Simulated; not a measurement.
# CdSe: vibrational heat capacity

CdSe, cubic, space group F4̄3m (No. 216); a = 6.008 Å. The phonons behind the curve were computed with LDA from force constants that density-functional perturbation theory gave on 4 × 4 × 4 wavevectors (a plane-wave cutoff of 420 eV and 12 × 12 × 12 k-points), at the computed lattice constants.

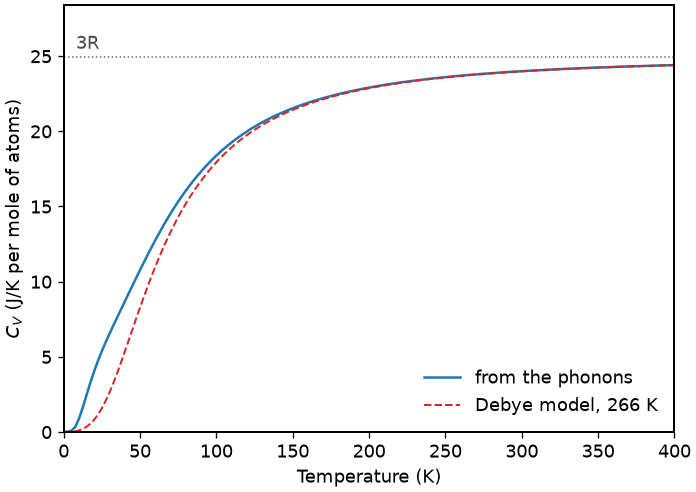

At 300 K the heat capacity is 24.0 J/K per mole of atoms, 96 % of the classical 3R = 24.9. It passes half of the classical value at 58 K. The highest phonon frequency is 204 cm⁻¹, which corresponds to 294 K: far below that temperature the stiffest modes are hardly excited. The dashed line is a Debye model with 266 K, taken from the second moment of the spectrum. It departs most near 30 K, where it is 3.9 J/K lower than the sum over the computed modes. The calculation is harmonic and at constant volume, so a measured heat capacity at constant pressure lies somewhat higher at high temperature.

The run (DFPT phonons, LDA, CdSe, 2 atoms, k-mesh 12×12×12, cutoff 420 eV, q-mesh 4×4×4) took 7.3 min on 4 threads of Arm Neoverse V2, shared host.
